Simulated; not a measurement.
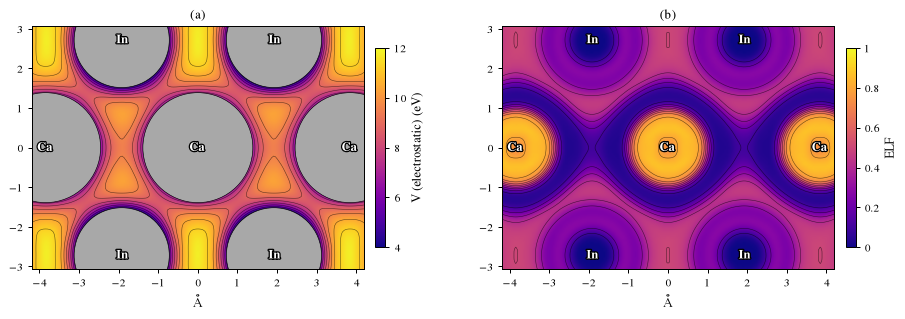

Figure. CaIn. (a) electrostatic potential (local pseudopotential plus Hartree) felt by an electron; (b) electron localisation function on the (011) plane of the conventional cell. Grey discs cover the atomic cores in the potential map.

Space group Pm-3m; a structure from a database of computed crystals, not necessarily the ambient phase; computed without spin polarisation.

These are results of DFT r2SCAN, scalar-relativistic, plane waves, PAW, not measurements.

Core electrons are frozen (PAW), and the valence fields are smoothed inside the atomic spheres.

> What does the map show?

The section cuts through Ca and In sites.
Ca–In (3.33 Å): the ELF is about 0.30 at the midpoint and 0.05 at its lowest between the atoms; no localised pair shows between them.
The features right at Ca lie inside the PAW spheres, where the map follows smoothed inner orbitals and isn't to be read closely.
Outside the cores the potential energy rises away from the atoms and is highest about 1.9 Å from the nearest atoms; its zero is arbitrary.

The r2SCAN single point behind this (2 atoms in its input) took 13 s (wall time) on one thread (processor not recorded). Command: `dft run input.yaml --threads 1 --pin off --max-ram 1228MiB --backend cpu --events-out ev --progress --plain --runs-dir out`. The program was a development build.
